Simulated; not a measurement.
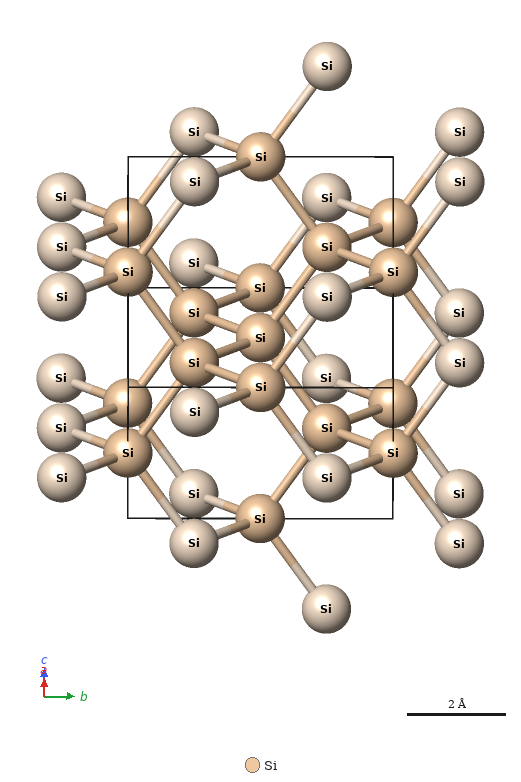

*The structure (ball-and-stick view of the cell 4 times as large as that of the calculation, set on its symmetry axes, seen at an oblique angle; neighbours outside the cell are drawn fainter). An atom can appear more than once, as a periodic image.*

Near neighbours in the periodic cell (some may lie outside the picture): Si has 4 Si at 2.37 Å.

## Run report: Si, single-point calculation

Si (2 atoms in the cell), computed with DFT, RPBE, plane waves, PAW, no spin polarisation.

The structure derives from an entry of the Crystallography Open Database.

Log
```
Engine: dft, x86_64-unknown-linux-gnu
Pseudopotentials: kind: paw
Pseudopotential: Si, paw, valence charge 4, recommended cutoff 420 eV (normal), Si.paw
Functional definition: RPBE
  parameter kappa = 0.804
  parameter beta = 0.06672455060314922
  exchange = rpbe_x(kappa = kappa, mu = beta*pi^2/3)
  correlation = pbe_c(beta = beta)
Crystal: 2 atoms, lattice volume = 40.911 Å³
Basis set: ecut = 420 eV, 821 PW (Γ), exchange–correlation on 54×54×54 points (8 copies of the dense FFT grid, shifted against one another)
Bands: 8, of which v1, the nominal top of the filled ones, is band 4 counted from 1 (3 counted from 0)
Symmetry: 48 space group operations
Space group: Fd-3m (ITA 227), of the structure as read, at distance tolerance 3.4e-5 Å
k-points: 47 of 1000
Non-local potential: Si, projectors of the file, l = 0: 2, l = 1: 2, l = 2: 2
PAW form: soft (Blöchl's): semilocal exchange-correlation on the pseudo side does not see the compensation charge
PAW frozen core: Si, regenerated for the run's functional, and the local potential with it (the file was generated under x = pbe(κ = 0.804, μ = 0.2195149727645171), c = pbe(β = 0.06672455060314922))
PAW one-centre angular grid: Si, 110 points (default); XC on 64 Gauss nodes
Initial density: superposition of atomic densities (neutral atoms: chi_scale 0, normalization atom), corrected by the library's trained network
Initial wavefunctions: pseudopotential atomic-orbital guess
Functional: x = rpbe, c = pbe(β = 0.06672455060314922)
SCF iter   1: F=—  HF=-1277.803635 eV  |F-HF|=—  |Δ(HF+E_count)|=         —  Δρ=1.56e-3  dr2=8.04e-4  ethr=1.77e-3  ⟨swp⟩=6.1  Hψ=3422  notcnv=0
preconditioner: auto → none  [insulator: Δε(μ)=0.662 eV  Ē_g=9.403 eV  σ=0.020 eV  W_gap=1.00  n_scr=8 (ndim 8)  ℏωp=16.4 eV  f_vac=0.000  D(μ)=0.00/eV (n_scr^D=0)  ε∞_Penn≈4.0]
SCF iter   2: F=—  HF=-1277.803911 eV  |F-HF|=—  |Δ(HF+E_count)|=   2.76e-4  Δρ=6.44e-4  dr2=9.34e-5  ethr=1.00e-5  ⟨swp⟩=2.2  Hψ=1089  notcnv=0
SCF iter   3: F=—  HF=-1277.803991 eV  |F-HF|=—  |Δ(HF+E_count)|=   7.99e-5  Δρ=1.46e-4  dr2=4.55e-6  ethr=1.17e-6  ⟨swp⟩=2.2  Hψ=557  notcnv=0
SCF iter   4: F=—  HF=-1277.804005 eV  |F-HF|=—  |Δ(HF+E_count)|=   1.38e-5  Δρ=1.67e-5  dr2=1.73e-7  ethr=5.69e-8  ⟨swp⟩=2.0  Hψ=564  notcnv=0
iter 5 did not close the SCF: its close was put off for the readings that it lacked (scf_convergence_deferred on its scf_iter line)
SCF iter   5: F=-1277.804005 eV  HF=-1277.804005 eV  |F-HF|=2.08e-9  |Δ(HF+E_count)|=   3.21e-7  Δρ=1.32e-6  dr2=3.67e-10  ethr=2.17e-9  ⟨swp⟩=2.0  Hψ=564  notcnv=0
SCF iter   6: F=-1277.804005 eV  HF=-1277.804005 eV  |F-HF|=6.37e-12  |Δ(HF+E_count)|=   2.61e-9  Δρ=1.18e-7  dr2=2.70e-12  ethr=4.59e-12  ⟨swp⟩=1.9  Hψ=1212  notcnv=0
SCF 1 converged in 6 iterations: F = -1277.804005 eV  dr2 = 2.70e-12
  greatest PAW one-centre occupation: 0.632 electrons in one spin orbital (limit 2), on the Si atom at site 1 (counted from 0), in its partial waves of l = 0
```

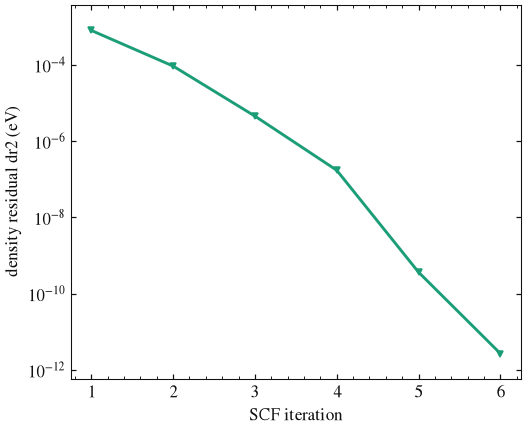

*Convergence of the self-consistent field: density residual dr2 against the SCF iteration.*

The residual falls at every step.

```
SCF converged after 6 iterations
Free energy (F): -1277.804005 eV
Harris-Foulkes:  -1277.804005 eV  (|F-HF|=6.37e-12)
Internal energy: -1277.804005 eV  (E = F + TS)
E sigma→0 (E₀):  -1277.804005 eV
Fermi energy:    6.424747 eV
--- Per-component energies (eV) ---
  E_band       = 8.756875
  E_kinetic    = 80.137962
  E_local      = -55.097542  (includes V_loc(G=0)·N_el)
  E_nonlocal   = 50.626188
  E_hartree    = 15.182917
  E_xc         = -110.298162
  E_vxc        = -92.914586  (∫ρ·V_xc dr)
  E_paw        = -1031.407666  (= ΣΔE_a)
  E_vpaw       = -4.360992  (= ΣTr[D̂ρ^β])
  E_aug_tail   = 0.000013  (compensation charges beyond the density's cutoff)
  E_ewald      = -226.899749
  E_core_change = -0.047966  (= ΣΔE_core)
  E_smearing   = -0.000000  (= −TS)
  E_closure    = 0.000000  (closes the sum)
  Σ components = -1277.804005   (vs F -1277.804005, Δ=0.00e0)
--- Forces (eV/Å), atoms counted from 1 ---
  atom   1  Si    -0.00000000    -0.00000000     0.00000000
  atom   2  Si    -0.00000000    -0.00000000    -0.00000000
  max |Σ_I F_I| component: 5.55e-17 eV/Å
--- Stress (GPa, compression-positive) ---
        1.567539      -0.000000      -0.000000
       -0.000000       1.567539       0.000000
        0.000000       0.000000       1.567539
  P = ⅓ Tr σ = 1.5675 GPa (15.675 kbar)
--- Band table (eV; the first three rows and the last of 47) ---
  k-point 0: bands = ["-5.7129", "6.0862", "6.0862", "6.0862", "8.6459", "8.6459", "8.6459", "9.3253"]
  k-point 1: bands = ["-5.5845", "4.9531", "5.8916", "5.8916", "8.6431", "8.9324", "8.9324", "10.2697"]
  k-point 2: bands = ["-5.2054", "3.1181", "5.5164", "5.5164", "8.2939", "9.4360", "9.4360", "12.0458"]
  k-point 46: bands = ["-1.5098", "-1.5098", "2.4131", "2.4131", "9.5582", "9.5582", "11.9842", "11.9842"]
```

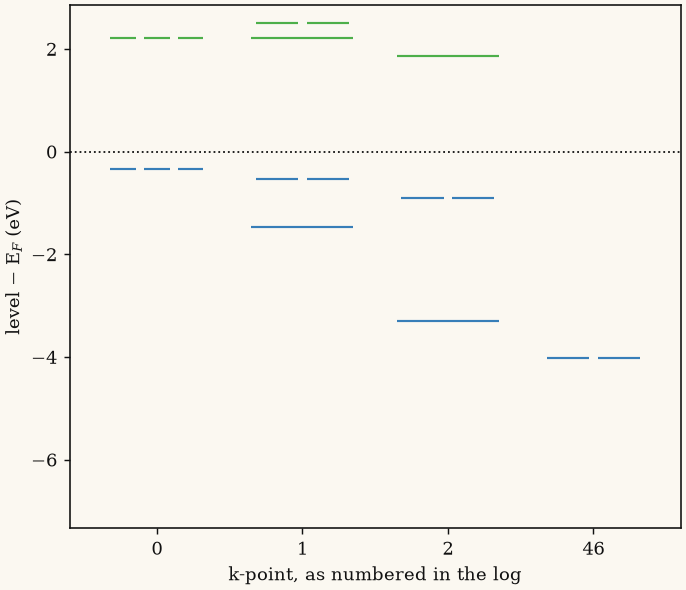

*Kohn–Sham levels near the Fermi level (dotted) at the few k-points that the log prints; levels within 0.02 eV of each other stand side by side.*

Among these points the highest filled and lowest empty levels are 2.21 eV apart; the gap on the full mesh, 0.68 eV, has an edge at a point that isn't printed.

This output came from the following input.

Input file
```yaml
crystal:
  lattice:
    - [0.0, 2.7348811941, 2.7348811941]
    - [2.7348811941, 0.0, 2.7348811941]
    - [2.7348811941, 2.7348811941, 0.0]
  atoms:
    - { symbol: Si, position: [0.5, 0.5, 0.5] }
    - { symbol: Si, position: [0.75, 0.75, 0.75] }
basis:
  ecutwfc: 420
kpoints:
  mp_grid: { grid: [10, 10, 10] }
hamiltonian:
  xc: rpbe
scf:
  occupations: { method: gaussian, width: 0.02 }
output:
  forces: true
  eigenvalues: true
  stress: true
```

Run as:
```bash
dft run input.yaml --threads 2 --pin off --max-ram 5120MiB --backend cpu --events-out ev --progress --plain --runs-dir out
```

Key numbers

| quantity | value |
| --- | --- |
| outcome | converged |
| space group (tolerance 0.01 Å) | Fd-3m (227) |
| electrons treated | 8 |
| free energy | −1277.8040 eV |
| Fermi energy | 6.425 eV |
| gap on the k-point mesh | 0.68 eV |
| pressure | 1.57 GPa |
| largest force (length of the vector) | under 0.001 eV/Å |
| hardware | 2 threads of AMD EPYC (Zen 5), 32 GiB of memory available, shared host |
| peak memory | 0.35 GiB |

Notes

Settings chosen away from the usual ones: hamiltonian.xc set to rpbe (from pbe).
